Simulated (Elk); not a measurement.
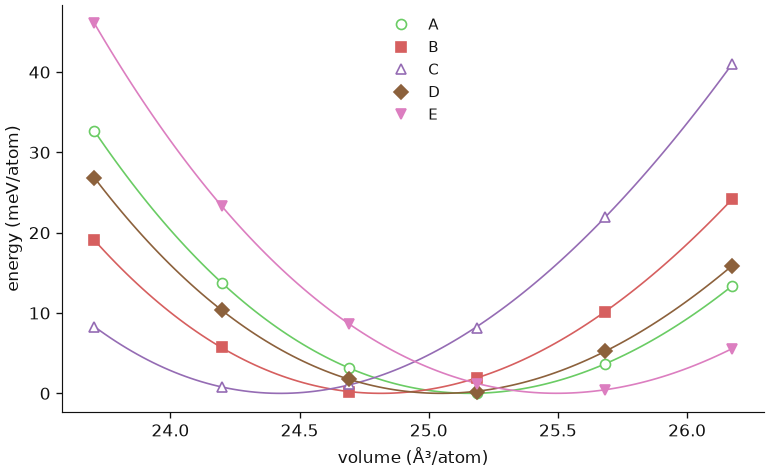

The figure shows the energy against volume, with one curve for each functional, for ThP (space group Fm-3m). The labels are replaced by letters. In alphabetical order the cases are: BLYP + D3; BLYP + D3(BJ); PBE; RPBE + D3; RPBE + D4.

How it was computed, with Elk 11.2.3 (patched build): all-electron LAPW DFT, no spin polarisation; energies at scaled volumes of the given cell, shape and fractions fixed, counted from the fit's minimum, third-order Birch-Murnaghan fit. All runs: no spin polarisation.

- occupations: Fermi–Dirac
- smearing width: 0.05 eV

**Which letter stands for which functional?**

A: PBE; B: BLYP + D3(BJ); C: RPBE + D4; D: RPBE + D3; E: BLYP + D3.

Caveats: basis light for moduli; result moves with the basis (PBE); spin-orbit coupling left out, heavy elements.

Wall times with 2 atoms in the input: RPBE+D4 equation of state, 79 s; BLYP+D3(BJ) equation of state, 1.8 min; PBE single point, 2.7 min. They ran on 4 threads of Arm Neoverse N1. This isn't a like-for-like benchmark. The hosts were shared with other jobs, which can slow a run.
